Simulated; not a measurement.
**Geometry relaxation of NaTl (part 1 of 2)**

- system: NaTl (R-3m, 4 atoms in the cell)
- method: DFT r2SCAN, scalar-relativistic, plane waves, PAW, no spin polarisation

The structure derives from an entry of the Crystallography Open Database. It belongs to a series of runs on one base structure; here: biaxial strain in the a-b plane, c and atoms relaxed: +2.0 %. Figures and captions count atoms from 1; the log counts them from 0 in places.

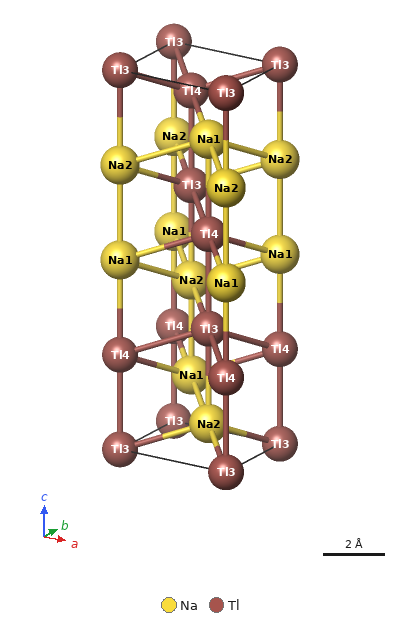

The structure as given in the input (ball-and-stick view of the cell 3 times as large as that of the calculation, set on its symmetry axes, seen slightly off an axis; atoms are numbered from 1 in the order of the input). An atom can appear more than once, as a periodic image. Near neighbours in the periodic cell (some may lie outside the picture): Na has 4 Na at 3.21 to 3.30 Å and 4 Tl at 3.21 to 3.30 Å; Tl has 4 Na at 3.21 to 3.30 Å and 4 Tl at 3.20 to 3.30 Å.

Summary:

| quantity | value |
| --- | --- |
| outcome | converged |
| space group (tolerance 0.01 Å) | R-3m (166) |
| electrons treated | 44 |
| free energy | −25895.0535 eV |
| Fermi energy | 7.325 eV |
| gap on the k-point mesh | none (metallic) |
| pressure | −0.66 GPa |
| final volume | 108.37 Å³ |
| largest force (length of the vector) at the end | under 0.001 eV/Å |
| final cell | a = 5.404 Å, b = 5.404 Å, c = 5.301 Å, α = 59.36°, β = 59.36°, γ = 60.00° |
| hardware | 1 thread of Arm Neoverse V1, 24 GiB of memory available, shared host |
| wall time | 4.9 min |
| peak memory | 0.99 GiB |

Notes:

Spin–orbit coupling is left out, which matters for Tl.

Input:
```yaml
crystal:
  lattice:
    - [0.0, 3.8209692769, 3.8209692769]
    - [3.8209692769, 0.0, 3.8209692769]
    - [3.7410535796, 3.7410535796, 0.0799156973]
  atoms:
    - { symbol: Na, position: [0.4999101631, 0.4999101631, 0.5002695106] }
    - { symbol: Na, position: [0.7500898369, 0.7500898369, 0.7497304894] }
    - { symbol: Tl, position: [0.0001619223, 0.0001619223, -0.0004857668] }
    - { symbol: Tl, position: [0.2498380777, 0.2498380777, 0.2504857668] }
basis:
  ecutwfc: 500
kpoints:
  mp_grid: { grid: [12, 12, 12] }
hamiltonian:
  xc: r2scan
scf:
  occupations: { method: gaussian, width: 0.1 }
output:
  forces: true
  stress: true
  eigenvalues: true
  write_density: true
  write_potential: true
  elf: true
  volumetric_format: npy
relax:
  adjacent_minimum: "off"
  f_tol: 0.008
  max_steps: 40
  cell: { stress_tol: 0.015, fix: [a, b, gamma] }
```

Command:
```bash
dft run input.yaml --threads 1 --pin off --max-ram 2560MiB --backend cpu --events-out ev --progress --plain --runs-dir out
```

What the program printed:
```
Engine: dft, aarch64-unknown-linux-gnu
Pseudopotentials: kind: paw
Pseudopotential: Na, paw, valence charge 9, recommended cutoff 500 eV (meta_gga), Na.paw
Pseudopotential: Tl, paw, valence charge 13, recommended cutoff 500 eV (meta_gga), Tl.paw
Functional definition: r2SCAN
  parameter k0 = 0.174
  parameter k1 = 0.065
  parameter a1 = 4.9479
  exchange = r2scan_x(k0 = k0, k1 = k1, a1 = a1)
  correlation = r2scan_c
Crystal: 4 atoms, lattice volume = 108.071 Å³
Basis set: ecut = 500 eV, 2727 PW (Γ), exchange–correlation on 160×160×160 points (64 copies of the dense FFT grid, shifted against one another)
Bands: 27, of which v1, the nominal top of the filled ones, is band 22 counted from 1 (21 counted from 0)
Symmetry: 12 space group operations
Space group: R-3m (ITA 166), of the structure as read, at distance tolerance 4.8e-5 Å
k-points: 189 of 1728
Non-local potential: Na, projectors of the file, l = 0: 3, l = 1: 2, l = 2: 1
Non-local potential: Tl, projectors of the file, l = 0: 2, l = 1: 2, l = 2: 2, l = 3: 1
PAW form: soft (Blöchl's): semilocal exchange-correlation on the pseudo side does not see the compensation charge
PAW frozen core: Na, regenerated for the run's functional (the file was generated under x = pbe(κ = 0.804, μ = 0.2195149727645171), c = pbe(β = 0.06672455060314922))
PAW frozen core: Tl, regenerated for the run's functional (the file was generated under x = pbe(κ = 0.804, μ = 0.2195149727645171), c = pbe(β = 0.06672455060314922))
PAW one-centre angular grid: Na, 302 points (default); XC on 339 of its mesh's 2595 points in the sphere
PAW one-centre angular grid: Tl, 590 points (default); XC on 160 Gauss nodes
Initial density: superposition of atomic densities (neutral atoms: chi_scale 0, normalization atom), corrected by the library's trained network
Initial wavefunctions: pseudopotential atomic-orbital guess
Functional: x = r2scan, c = r2scan; τ floored in thin density (d = 2e-4 eV/Å³)
SCF iter   1: F=—  HF=-25895.049419 eV  |F-HF|=—  |Δ(HF+E_count)|=         —  Δρ=8.93e-3  dr2=6.29e-2  dr2_τ=2.05e-2  ethr=1.77e-3  ⟨swp⟩=6.0  Hψ=20906  notcnv=0
preconditioner: auto → Kerker (q_TF=auto, 2.349 Å⁻¹)  [metal: Δε(μ)=0.022 eV  Ē_g=13.024 eV  σ=0.100 eV  W_gap=0.12  n_scr=20 (ndim 8)  ℏωp=18.9 eV  f_vac=0.000  D(μ)=1.12/eV (n_scr^D=0)]
SCF iter   2: F=—  HF=-25895.054361 eV  |F-HF|=—  |Δ(HF+E_count)|=   4.94e-3  Δρ=3.75e-3  dr2=1.80e-2  dr2_τ=1.17e-3  ethr=1.43e-4  ⟨swp⟩=2.0  Hψ=10767  notcnv=0  defer=91
SCF iter   3: F=—  HF=-25895.053325 eV  |F-HF|=—  |Δ(HF+E_count)|=   1.04e-3  Δρ=1.16e-3  dr2=4.42e-3  dr2_τ=6.50e-5  ethr=4.08e-5  ⟨swp⟩=2.1  Hψ=7380  notcnv=0  defer=91
SCF iter   4: F=—  HF=-25895.053451 eV  |F-HF|=—  |Δ(HF+E_count)|=   1.26e-4  Δρ=4.94e-4  dr2=7.63e-4  dr2_τ=5.31e-6  ethr=1.00e-5  ⟨swp⟩=2.4  Hψ=6368  notcnv=0  defer=91
SCF iter   5: F=—  HF=-25895.053295 eV  |F-HF|=—  |Δ(HF+E_count)|=   1.56e-4  Δρ=1.24e-4  dr2=2.85e-5  dr2_τ=4.05e-7  ethr=1.73e-6  ⟨swp⟩=2.5  Hψ=6792  notcnv=0  defer=91
SCF iter   6: F=—  HF=-25895.053287 eV  |F-HF|=—  |Δ(HF+E_count)|=   8.50e-6  Δρ=5.58e-5  dr2=3.35e-6  dr2_τ=1.11e-7  ethr=6.48e-8  ⟨swp⟩=3.0  Hψ=9290  notcnv=0  defer=91
SCF iter   7: F=—  HF=-25895.053289 eV  |F-HF|=—  |Δ(HF+E_count)|=   2.17e-6  Δρ=1.66e-5  dr2=3.00e-7  dr2_τ=2.84e-8  ethr=7.61e-9  ⟨swp⟩=2.5  Hψ=8623  notcnv=0  defer=91
SCF iter   8: F=-25895.053289 eV  HF=-25895.053289 eV  |F-HF|=1.52e-8  |Δ(HF+E_count)|=   2.31e-7  Δρ=3.76e-6  dr2=1.77e-8  dr2_τ=1.13e-9  ethr=2.27e-10  ⟨swp⟩=10.9  Hψ=35882  notcnv=0
SCF 1 converged in 8 iterations: F = -25895.053289 eV  dr2 = 1.77e-8
  greatest PAW one-centre occupation: 1.000 electrons in one spin orbital (limit 2), on the Na atom at site 1 (counted from 0), in its partial waves of l = 0
relax step   1: F+E_penalty+E_count = -25895.05328894 eV  Δ(F+E_penalty+E_count) = +0.000e0 eV  max|allowed force component| = 5.940e-3 eV/Å  Δτ_max = 0.0000 Å  P = -0.595 GPa  Ω = 108.071 Å³  fix = [a, b, gamma]  reactions: a -0.968, b -0.968 GPa  (8 SCF iters, dr2 threshold 1.00e-7 eV, accepted)
Crystal: 4 atoms, lattice volume = 108.243 Å³
Initial density: handed on by an earlier stage of this run
Initial wavefunctions: those handed on with the density
iter 1 solved again at ethr=6.59e-8 eV; its pass at ethr=3.10e-3 eV (dr2=2.90e-5 eV) is discarded
SCF iter   1: F=—  HF=-25895.052480 eV  |F-HF|=—  |Δ(HF+E_count)|=         —  Δρ=1.48e-4  dr2=2.32e-5  dr2_τ=7.66e-4  ethr=6.59e-8  ⟨swp⟩=3.0  Hψ=25842  notcnv=0
preconditioner: auto → Kerker (q_TF=auto, 2.348 Å⁻¹)  [metal: Δε(μ)=0.015 eV  Ē_g=12.848 eV  σ=0.100 eV  W_gap=0.08  n_scr=20 (ndim 8)  ℏωp=18.9 eV  f_vac=0.000  D(μ)=1.11/eV (n_scr^D=0)]
SCF iter   2: F=—  HF=-25895.053445 eV  |F-HF|=—  |Δ(HF+E_count)|=   9.65e-4  Δρ=1.02e-4  dr2=7.95e-6  dr2_τ=5.43e-7  ethr=5.26e-8  ⟨swp⟩=2.6  Hψ=9414  notcnv=0
SCF iter   3: F=—  HF=-25895.053446 eV  |F-HF|=—  |Δ(HF+E_count)|=   6.01e-7  Δρ=6.26e-5  dr2=3.39e-6  dr2_τ=1.36e-7  ethr=1.81e-8  ⟨swp⟩=1.2  Hψ=5147  notcnv=0
SCF iter   4: F=—  HF=-25895.053446 eV  |F-HF|=—  |Δ(HF+E_count)|=   1.98e-7  Δρ=7.52e-6  dr2=9.59e-8  dr2_τ=5.16e-9  ethr=7.70e-9  ⟨swp⟩=3.0  Hψ=8995  notcnv=0
SCF iter   5: F=-25895.053446 eV  HF=-25895.053446 eV  |F-HF|=1.78e-10  |Δ(HF+E_count)|=   5.58e-8  Δρ=2.88e-6  dr2=1.83e-8  dr2_τ=2.85e-10  ethr=1.28e-10  ⟨swp⟩=7.7  Hψ=29050  notcnv=0
SCF 2 converged in 5 iterations: F = -25895.053446 eV  dr2 = 1.83e-8
relax step   2: F+E_penalty+E_count = -25895.05344578 eV  Δ(F+E_penalty+E_count) = -1.568e-4 eV  max|allowed force component| = 2.845e-3 eV/Å  Δτ_max = 0.0026 Å  P = -0.630 GPa  Ω = 108.243 Å³  energy of the carried Pulay correction = -8.936e-6 eV  fix = [a, b, gamma]  reactions: a -0.977, b -0.977 GPa  (5 SCF iters, dr2 threshold 5.63e-8 eV, accepted)
Crystal: 4 atoms, lattice volume = 108.368 Å³
iter 1 solved again at ethr=2.95e-8 eV; its pass at ethr=3.10e-3 eV (dr2=1.30e-5 eV) is discarded
SCF iter   1: F=—  HF=-25895.052999 eV  |F-HF|=—  |Δ(HF+E_count)|=         —  Δρ=1.21e-4  dr2=9.90e-6  dr2_τ=2.72e-4  ethr=2.95e-8  ⟨swp⟩=3.3  Hψ=26334  notcnv=0
preconditioner: auto → Kerker (q_TF=auto, 2.348 Å⁻¹)  [metal: Δε(μ)=0.014 eV  Ē_g=12.844 eV  σ=0.100 eV  W_gap=0.08  n_scr=20 (ndim 8)  ℏωp=18.9 eV  f_vac=0.000  D(μ)=1.12/eV (n_scr^D=0)]
SCF iter   2: F=—  HF=-25895.053479 eV  |F-HF|=—  |Δ(HF+E_count)|=   4.80e-4  Δρ=8.42e-5  dr2=5.67e-6  dr2_τ=5.44e-7  ethr=2.25e-8  ⟨swp⟩=2.3  Hψ=9346  notcnv=0
SCF iter   3: F=—  HF=-25895.053476 eV  |F-HF|=—  |Δ(HF+E_count)|=   3.14e-6  Δρ=3.26e-5  dr2=1.36e-6  dr2_τ=3.73e-8  ethr=1.29e-8  ⟨swp⟩=2.0  Hψ=7954  notcnv=0
SCF iter   4: F=—  HF=-25895.053476 eV  |F-HF|=—  |Δ(HF+E_count)|=   2.68e-7  Δρ=6.39e-6  dr2=1.18e-7  dr2_τ=1.93e-9  ethr=3.10e-9  ⟨swp⟩=2.0  Hψ=8883  notcnv=0
SCF iter   5: F=—  HF=-25895.053476 eV  |F-HF|=—  |Δ(HF+E_count)|=   5.92e-9  Δρ=3.47e-6  dr2=2.85e-8  dr2_τ=4.83e-10  ethr=2.69e-10  ⟨swp⟩=3.0  Hψ=9184  notcnv=0
SCF iter   6: F=-25895.053476 eV  HF=-25895.053476 eV  |F-HF|=2.28e-9  |Δ(HF+E_count)|=  1.42e-10  Δρ=2.29e-6  dr2=7.55e-9  dr2_τ=3.43e-10  ethr=2.21e-11  ⟨swp⟩=7.0  Hψ=26971  notcnv=0
SCF 3 converged in 6 iterations: F = -25895.053476 eV  dr2 = 7.55e-9
relax step   3: F+E_penalty+E_count = -25895.05347568 eV  Δ(F+E_penalty+E_count) = -2.991e-5 eV  max|allowed force component| = 2.534e-4 eV/Å  Δτ_max = 0.0026 Å  P = -0.656 GPa  Ω = 108.368 Å³  energy of the carried Pulay correction = -1.544e-5 eV  fix = [a, b, gamma]  reactions: a -0.984, b -0.984 GPa  (6 SCF iters, dr2 threshold 9.71e-9 eV, accepted)
Initial wavefunctions: pseudopotential atomic-orbital guess (no wavefunctions were taken with the density)
iter 1 solved again at ethr=1.01e-8 eV; its pass at ethr=3.10e-3 eV (dr2=4.42e-6 eV) is discarded
SCF iter   1: F=—  HF=-25895.053476 eV  |F-HF|=—  |Δ(HF+E_count)|=         —  Δρ=2.49e-5  dr2=1.79e-8  dr2_τ=5.32e-9  ethr=1.01e-8  ⟨swp⟩=3.8  Hψ=35744  notcnv=0
preconditioner: auto → Kerker (q_TF=auto, 2.348 Å⁻¹)  [metal: Δε(μ)=0.014 eV  Ē_g=12.843 eV  σ=0.100 eV  W_gap=0.08  n_scr=20 (ndim 8)  ℏωp=18.9 eV  f_vac=0.000  D(μ)=1.12/eV (n_scr^D=0)]
SCF iter   2: F=—  HF=-25895.053487 eV  |F-HF|=—  |Δ(HF+E_count)|=   1.14e-5  Δρ=1.26e-5  dr2=7.62e-9  dr2_τ=5.28e-8  ethr=4.08e-11  ⟨swp⟩=2.0  Hψ=8991  notcnv=0
SCF iter   3: F=—  HF=-25895.053492 eV  |F-HF|=—  |Δ(HF+E_count)|=   4.39e-6  Δρ=6.96e-7  dr2=1.77e-9  dr2_τ=2.45e-11  ethr=1.73e-11  ⟨swp⟩=2.0  Hψ=8919  notcnv=0
SCF iter   4: F=—  HF=-25895.053492 eV  |F-HF|=—  |Δ(HF+E_count)|=  3.24e-10  Δρ=3.07e-7  dr2=2.77e-10  dr2_τ=1.38e-11  ethr=4.01e-12  ⟨swp⟩=2.6  Hψ=7567  notcnv=0
SCF iter   5: F=—  HF=-25895.053492 eV  |F-HF|=—  |Δ(HF+E_count)|=  3.02e-10  Δρ=1.01e-7  dr2=1.91e-11  dr2_τ=1.48e-12  ethr=1.00e-12  ⟨swp⟩=3.0  Hψ=7679  notcnv=0
SCF iter   6: F=-25895.053492 eV  HF=-25895.053492 eV  |F-HF|=0.00e0  |Δ(HF+E_count)|=  4.00e-11  Δρ=3.46e-8  dr2=1.43e-12  dr2_τ=5.50e-14  ethr=1.00e-12  ⟨swp⟩=5.0  Hψ=19357  notcnv=0
SCF 4 converged in 6 iterations: F = -25895.053492 eV  dr2 = 1.43e-12
relax step   4: F+E_penalty+E_count = -25895.05349176 eV  Δ(F+E_penalty+E_count) = -1.607e-5 eV  max|allowed force component| = 2.436e-4 eV/Å  Δτ_max = 0.0000 Å  P = -0.656 GPa  Ω = 108.368 Å³  fix = [a, b, gamma]  reactions: a -0.984, b -0.984 GPa  stress off target by 1.36e-3 GPa on what of the cell is left free  SCF on the basis re-selected at this cell (its energy is not comparable with the rows above)  (6 SCF iters)
```

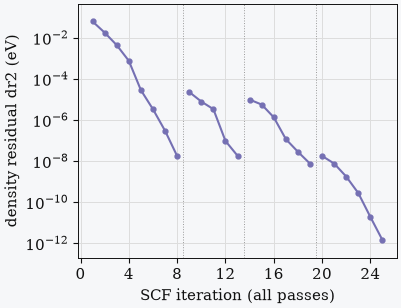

Convergence of the self-consistent field: density residual dr2 against the SCF iteration. The dotted lines part the SCF passes of the relaxation: geometry steps, rejected trials and re-solves on a re-selected basis. The passes take 8, 5, 6 and 6 iterations.
